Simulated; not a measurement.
# Starting-point dependence of the GW gap of KLaMgWO6 (F-43m)

One-shot GW is not self-consistent; how far does the start matter for KLaMgWO6 (F-43m)?

Calculated with an electronic-structure code; G0W0 on several functionals, plane waves, PAW.

### 1. Starting point

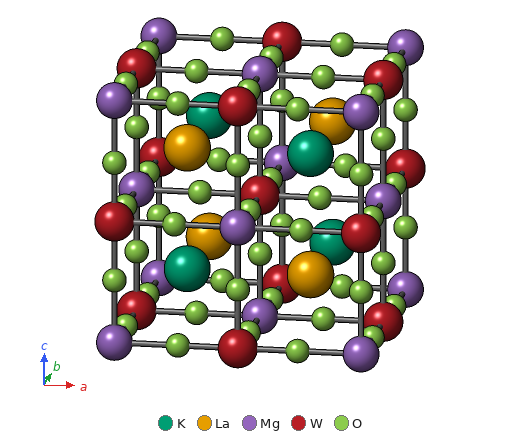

The starting structure, seen slightly off an axis (potassium teal, lanthanum orange, magnesium purple, tungsten red, oxygen green). This picture shows the conventional cell, with its axes. Some periodic images of atoms are drawn too.

The cell and positions are those that the Materials Project relaxed with its own functionals (PBE, PBE+U or r2SCAN), kept fixed. Spin-orbit coupling is left out unless a step names it.

### 2. G0W0 on PBE

Now the one-shot GW correction: screening in the RPA, then the self-energy of the levels asked for. This step takes PAW set soft_1 files.

This step: G0W0 on PBE, plane waves, PAW; PAW set soft_1.

Input file input.yaml:

```yaml
crystal:
  lattice:
    - [0.0, 3.99643456, 3.99643456]
    - [3.99643456, 0.0, 3.99643456]
    - [3.99643456, 3.99643456, 0.0]
  atoms:
    - { symbol: K, position: [0.75, 0.75, 0.75] }
    - { symbol: La, position: [0.25, 0.25, 0.25] }
    - { symbol: Mg, position: [0.0, 0.0, 0.0] }
    - { symbol: W, position: [0.5, 0.5, 0.5] }
    - { symbol: O, position: [0.74286857, 0.25713143, 0.25713143] }
    - { symbol: O, position: [0.25713143, 0.74286857, 0.74286857] }
    - { symbol: O, position: [0.74286857, 0.74286857, 0.25713143] }
    - { symbol: O, position: [0.25713143, 0.25713143, 0.74286857] }
    - { symbol: O, position: [0.25713143, 0.74286857, 0.25713143] }
    - { symbol: O, position: [0.74286857, 0.25713143, 0.74286857] }
kpoints:
  mp_grid: { grid: [4, 4, 4] }
hamiltonian:
  xc: pbe
  pseudopotentials: { kind: paw, paw: { folder: soft_1 } }
scf:
  occupations: { method: fixed }
gw:
  n_empty_bands: 700
  ecut_chi: 180.0
  qp_bands: [v3, c3]
  qp_kpoints: band_edges
  screening: { model: contour_deformation }
```

Launch:

```console
> dft run input.yaml --threads 2 --pin off --max-ram 92160MiB --backend cuda --events-out ev --progress --plain --runs-dir out --devices 1 --max-vram 13GiB
```

Numbers of over 12 decimals in the logs are rounded to 6 here.

What it wrote:

```text
GPUs: using 1 of 1 available (devices: 1).
Engine: dft, x86_64-unknown-linux-gnu
Pseudopotentials: kind: paw
Pseudopotential: K, paw, valence charge 9, recommended cutoff 420 eV (normal), soft_1/K.paw
Pseudopotential: La, paw, valence charge 11, recommended cutoff 420 eV (normal), soft_1/La.paw
Pseudopotential: Mg, paw, valence charge 10, recommended cutoff 420 eV (normal), soft_1/Mg.paw
Pseudopotential: W, paw, valence charge 14, recommended cutoff 420 eV (normal), soft_1/W.paw
Pseudopotential: O, paw, valence charge 6, recommended cutoff 420 eV (normal), soft_1/O.paw
Functional definition: PBE
  parameter kappa = 0.804
  parameter beta = 0.066725
  exchange = pbe_x(kappa = kappa, mu = beta*pi^2/3)
  correlation = pbe_c(beta = beta)
device memory: the entry about to start is reckoned to put 1.9 GiB on a device that reports 40.6 GiB free (of which the cap on the GPU budget leaves the run 13.0 GiB)
GPU FFT provider: cuFFT
GPU libraries: cuBLAS 13.8.2, cuFFT 12.4.0, cuSOLVER 12.3.4
Crystal: 10 atoms, lattice volume = 127.658 Å³
Basis set: ecut = 420 eV, 2445 PW (Γ)
Bands: 50, of which v1, the nominal top of the filled ones, is band 40 counted from 1 (39 counted from 0)
Symmetry: 24 space group operations
Space group: F-43m (ITA 216), of the structure as read, at distance tolerance 5.0e-5 Å
k-points: 8 of 64 (time reversal used)
Non-local potential: K, projectors of the file, l = 0: 3, l = 1: 2, l = 2: 2
Non-local potential: La, projectors of the file, l = 0: 3, l = 1: 2, l = 2: 2, l = 3: 3
Non-local potential: Mg, projectors of the file, l = 0: 3, l = 1: 2, l = 2: 1
Non-local potential: W, projectors of the file, l = 0: 3, l = 1: 2, l = 2: 2, l = 3: 1
Non-local potential: O, projectors of the file, l = 0: 2, l = 1: 2, l = 2: 1
PAW form: soft (Blöchl's): semilocal exchange-correlation on the pseudo side does not see the compensation charge
PAW one-centre angular grid: K, 110 points (default); XC on 64 Gauss nodes
PAW one-centre angular grid: La, 590 points (default); XC on 64 Gauss nodes
PAW one-centre angular grid: Mg, 110 points (default); XC on 64 Gauss nodes
PAW one-centre angular grid: W, 590 points (default); XC on 64 Gauss nodes
PAW one-centre angular grid: O, 110 points (default); XC on 64 Gauss nodes
Initial density: superposition of atomic densities (chi_scale 0.1, normalization cell, long waves kept (reshape's long-wave potential 0.01 eV rms))
Initial wavefunctions: pseudopotential atomic-orbital guess
GPU buffer pool allocated for 64000 grid points (all kernels)
GPU transforms: local potential and band sums: pruned to the plane-wave sphere, on 40×40×40
Functional: x = pbe(κ = 0.804, μ = 0.219515), c = pbe(β = 0.066725)
SCF iter   1: F=—  HF=-23517.707006 eV  |F-HF|=—  |Δ(HF+E_count)|=         —  Δρ=8.23e-2  dr2=1.72e1  ethr=3.10e-3  ⟨swp⟩=4.0  Hψ=1317  notcnv=0  defer=24
preconditioner: auto → Resta (q_TF=auto, 2.524 Å⁻¹)  ε∞=7.1  [insulator: Δε(μ)=1.737 eV  Ē_g=10.280 eV  n_scr=26 (ndim 8)  ℏωp=25.5 eV  f_vac=0.000  ε∞_Penn≈7.1]
SCF iter   2: F=—  HF=-23513.959076 eV  |F-HF|=—  |Δ(HF+E_count)|=    3.75e0  Δρ=3.70e-2  dr2=2.18e0  ethr=3.10e-3  ⟨swp⟩=2.6  Hψ=833  notcnv=0  defer=27
SCF iter   3: F=—  HF=-23513.545686 eV  |F-HF|=—  |Δ(HF+E_count)|=   4.13e-1  Δρ=1.29e-2  dr2=2.20e-1  ethr=2.73e-3  ⟨swp⟩=4.5  Hψ=1172  notcnv=0  defer=33
SCF iter   4: F=—  HF=-23513.536643 eV  |F-HF|=—  |Δ(HF+E_count)|=   9.04e-3  Δρ=5.95e-3  dr2=5.09e-2  ethr=2.75e-4  ⟨swp⟩=3.1  Hψ=713  notcnv=0  defer=28
SCF iter   5: F=—  HF=-23513.536468 eV  |F-HF|=—  |Δ(HF+E_count)|=   1.76e-4  Δρ=2.18e-3  dr2=1.06e-2  ethr=6.37e-5  ⟨swp⟩=3.5  Hψ=596  notcnv=0  defer=59
SCF iter   6: F=—  HF=-23513.535415 eV  |F-HF|=—  |Δ(HF+E_count)|=   1.05e-3  Δρ=5.08e-4  dr2=6.67e-4  ethr=1.33e-5  ⟨swp⟩=2.2  Hψ=581  notcnv=0  defer=56
SCF iter   7: F=—  HF=-23513.535389 eV  |F-HF|=—  |Δ(HF+E_count)|=   2.61e-5  Δρ=1.58e-4  dr2=7.00e-5  ethr=8.33e-7  ⟨swp⟩=2.6  Hψ=662  notcnv=0  defer=60
SCF iter   8: F=—  HF=-23513.535374 eV  |F-HF|=—  |Δ(HF+E_count)|=   1.43e-5  Δρ=3.63e-5  dr2=3.30e-6  ethr=8.75e-8  ⟨swp⟩=2.1  Hψ=638  notcnv=0  defer=60
SCF iter   9: F=—  HF=-23513.535374 eV  |F-HF|=—  |Δ(HF+E_count)|=   4.39e-7  Δρ=1.36e-5  dr2=4.97e-7  ethr=4.13e-9  ⟨swp⟩=2.1  Hψ=696  notcnv=0  defer=59
SCF iter  10: F=-23513.535374 eV  HF=-23513.535374 eV  |F-HF|=6.49e-9  |Δ(HF+E_count)|=   3.33e-9  Δρ=2.81e-6  dr2=1.44e-8  ethr=1.25e-10  ⟨swp⟩=9.2  Hψ=1503  notcnv=0
SCF 1 converged in 10 iterations: F = -23513.535374 eV  dr2 = 1.44e-8
  greatest PAW one-centre occupation: 1.000 electrons in one spin orbital (limit 2), on the Mg atom at site 2 (counted from 0), in its partial waves of l = 0
device memory: the entry about to start is reckoned to put 2.4 GiB on a device that reports 40.5 GiB free (of which the cap on the GPU budget leaves the run 13.0 GiB)
NSCF: frozen V_eff on 8 k-points
the band table was solved once the SCF had ended and its energy, with any forces and stress, was formed, with the checks that follow a solve (1422 applications of the Hamiltonian). They found nothing against the state; the energy, forces and stress were not computed again (output.eigenvalues in the input reference)
[...]
E_kinetic    = 1937.433901
  E_local      = -5239.686064  (includes V_loc(G=0)·N_el)
  E_nonlocal   = 583.500257
  E_hartree    = 1910.628454
  E_xc         = -1003.172765
  E_vxc        = -1125.381312  (∫ρ·V_xc dr)
  E_paw        = -16052.233158  (= ΣΔE_a)
  E_vpaw       = -565.993619  (= ΣTr[D̂ρ^β])
  E_aug_tail   = 0.004767  (compensation charges beyond the density's cutoff)
  E_ewald      = -5650.010765
  E_smearing   = -0.000000  (= −TS)
  E_closure    = 0.000000  (closes the sum)
  Σ components = -23513.535374   (vs F -23513.535374, Δ=0.00e0)
--- Band table (eV; the first three rows and the last of 8) ---
  k-point 0: bands = [... 36 lower, 8.6172, 9.1109, 9.1109, 9.1109, 11.8624, 11.8624, 11.8624, 12.3522, ... 6 higher]
  k-point 1: bands = [... 36 lower, 8.4955, 8.8180, 8.8180, 8.9702, 11.9704, 12.0479, 12.0479, 12.3413, ... 6 higher]
  k-point 2: bands = [... 36 lower, 8.3038, 8.5378, 8.5378, 8.7910, 12.0397, 12.1327, 12.1327, 12.3359, ... 6 higher]
  k-point 7: bands = [... 36 lower, 7.9633, 8.0084, 8.5158, 8.7531, 12.0032, 12.2586, 12.2680, 12.2914, ... 6 higher]
--- G₀W₀: contour deformation, 7 samples at zero and on the imaginary axis and 1 off it, 64 q-points, 700 empty bands' worth ---
  eigenvalues of the whole cell's RPA ε∞ on this k-mesh (on a slab, of 1 + 4πα/V) = 4.6700, 4.6700, 4.6700; static W/v taken at q = 0 is 0.214133
  bands read: the sum over 740 bands ends inside a degenerate multiplet in 2 slots, whose members it reads at an even weight; the widest, k=0: bands 739 to 741 (counted from 1) at 2/3 each
  gw.qp_kpoints: band_edges: 8 of 8 stored k-points solved, in 1 pass; an edge of the gap read off the rows below is read off those points alone
  `?` marks the rows in doubt; gw_qp.tsv's column doubts and the gw_qp event give each row's grounds
    ik  band        ε_KS         Σx   Σc(E_QP)       V_xc       Z   E_QP_lin       E_QP  E_QP is
     0    38      9.1109   -25.9878     4.4577   -20.9312  0.7211     8.5049     8.5120  root
     0    39      9.1109   -25.9878     4.4577   -20.9312  0.7211     8.5049     8.5120  root
     0    40      9.1109   -25.9878     4.4577   -20.9312  0.7211     8.5049     8.5120  root
     0    41     11.8624   -14.8840    -4.7588   -20.6840  0.7659    12.9223    12.9036  root
     0    42     11.8624   -14.8840    -4.7588   -20.6840  0.7659    12.9223    12.9036  root
     0    43     11.8624   -14.8840    -4.7588   -20.6840  0.7659    12.9223    12.9036  root
     1    38      8.8180   -25.6472     4.5066   -20.4963  0.7201     8.1648     8.1737  root
     1    39      8.8180   -25.6472     4.5066   -20.4963  0.7201     8.1648     8.1737  root
     1    40      8.9702   -25.8586     4.5311   -20.7049  0.7189     8.3394     8.3475  root
     1    41     11.9704   -16.5985    -6.1914   -24.5889  0.7349    13.8706    13.7694  root ?
     1    42     12.0479   -16.3914    -6.1134   -24.2497  0.7366    13.8852    13.7928  root
     1    43     12.0479   -16.3914    -6.1134   -24.2497  0.7366    13.8852    13.7928  root
     2    38      8.5378   -25.6033     4.5126   -20.4192  0.7206     7.8562     7.8663  root
     2    39      8.5378   -25.6033     4.5126   -20.4192  0.7206     7.8562     7.8663  root
     2    40      8.7910   -25.7285     4.6850   -20.3784  0.7151     8.1159     8.1260  root
     2    41     12.0397   -17.9321    -7.5345   -27.7546  0.7103    14.5925    14.3276  root ?
     2    42     12.1327   -17.6988    -7.6797   -27.6851  0.7093    14.7105    14.4393  root ?
     2    43     12.1327   -17.6988    -7.6797   -27.6851  0.7093    14.7105    14.4393  root ?
     3    38      8.6920   -25.6979     4.5552   -20.4790  0.7198     8.0185     8.0283  root
     3    39      8.6920   -25.6979     4.5552   -20.4790  0.7198     8.0185     8.0283  root
     3    40      9.0870   -25.8974     4.4538   -20.8347  0.7214     8.4707     8.4781  root
     3    41     11.7173   -15.1400    -5.3305   -21.7999  0.7592    13.0834    13.0467  root
     3    42     12.2059   -18.6750    -8.4523   -29.6425  0.6940    15.1167    14.7211  root ?
     3    43     12.2059   -18.6750    -8.4523   -29.6425  0.6940    15.1167    14.7211  root ?
     4    38      8.2744   -25.1024     4.6471   -19.7569  0.7130     7.5636     7.5761  root
     4    39      8.4588   -25.6910     4.5972   -20.3994  0.7198     7.7533     7.7645  root
     4    40      8.8892   -25.6491     4.5058   -20.5081  0.7193     8.2454     8.2540  root
     4    41     11.8892   -16.6521    -6.3709   -24.9048  0.7339    13.8851    13.7710  root ?
     4    42     12.2430   -19.6854    -9.7520   -32.2711  0.6748    15.6684    15.0767  root ?
     4    43     12.2510   -19.5667    -9.7390   -32.1200  0.6746    15.6536    15.0652  root ?
     5    38      8.4686   -25.2691     4.5315   -20.0748  0.7164     7.7957     7.8059  root
     5    39      8.5661   -25.4027     4.5530   -20.1709  0.7187     7.8769     7.8874  root
     5    40      8.7821   -25.5625     4.5854   -20.3258  0.7167     8.1212     8.1308  root
     5    41     12.0343   -18.2124    -7.8227   -28.4271  0.7054    14.7407    14.4262  root ?
     5    42     12.1774   -18.5642    -8.3004   -29.3633  0.6974    15.0449    14.6761  root ?
     5    43     12.2068   -17.5987    -7.5323   -27.3702  0.7089    14.6872    14.4460  root ?
     6    38      8.3437   -25.7994     4.5682   -20.5242  0.7218     7.6252     7.6368  root
     6    39      8.3437   -25.7994     4.5682   -20.5242  0.7218     7.6252     7.6368  root
     6    40      9.0683   -25.8266     4.4754   -20.7234  0.7216     8.4326     8.4406  root
     6    41     11.6354   -15.4390    -5.6589   -22.5882  0.7553    13.1762    13.1257  root
     6    42     12.2763   -20.3316   -11.0513   -34.3836  0.6576    16.1072    15.2770  root ?
     6    43     12.2848   -20.3685   -10.7440   -34.0855  0.6606    16.0372    15.2577  root ?
     7    38      8.0084   -24.8790     4.8197   -19.3396  0.7045     7.2733     7.2887  root
     7    39      8.5158   -25.3569     4.4870   -20.2065  0.7188     7.8426     7.8525  root
     7    40      8.7531   -25.4499     4.5500   -20.2459  0.7176     8.0895     8.0991  root
     7    41     12.0032   -18.3404    -7.8443   -28.6036  0.7049    14.7432    14.4222  root ?
     7    42     12.2586   -18.2452    -8.0335   -28.6635  0.6980    14.9674    14.6434  root ?
     7    43     12.2680   -20.3286   -10.6409   -33.9462  0.6630    16.0047    15.2446  root ?
[key lines of the parts left out:]
SCF converged after 10 iterations
Free energy (F): -23513.535374 eV
Fermi energy:    9.110940 eV
```

The job ended after 23 s (1 × NVIDIA H100 80GB HBM3 (shared by 6 runs) with 2 threads of AMD EPYC 7R13 (Zen 3), shared host; peak memory 2.2 GiB).

This step gave:

| Property | Result |
| --- | --- |
| bands summed | 740 |
| RPA ε∞ on this mesh (eigenvalues) | 4.670, 4.670, 4.670 |
| plane waves in the screening matrix | 725 |
| q-points in the mesh | 64 |
| G0W0 gap on the mesh | 4.392 eV |
| k of the valence top | 0, 0, 0 |
| k of the conduction bottom | 0, 0, 0 |
| starting gap on the mesh | 2.524 eV |
| Z at the valence top | 0.7211 |
| Z at the conduction bottom | 0.7659 |
| least direct G0W0 gap on the computed points | 4.392 eV |

The gap on the mesh goes from 2.52 eV to 4.39 eV, a correction of +1.87 eV, though a band edge has moved to another state.

(Continued in part 2 of 2.)

[Paths, hosts, dates, memory and timing lines, banners, echoed tables and standing remarks are left out of the program output.]

[Logs are printed without paths, hosts, clocks, repeated set-up lines and the standing remarks that a program may print on its own settings, such as how far it seeks lower states.]

[Runs of the session that timed out or met a known fault of the program may be left out.]

[Cells called generated may have been cut or substituted from an entry of the Crystallography Open Database or the Materials Project.]

[Hosts, paths, dates, database ids (printed as entryN), source tags and the programs' standing remarks are cut or masked in the printed files.]
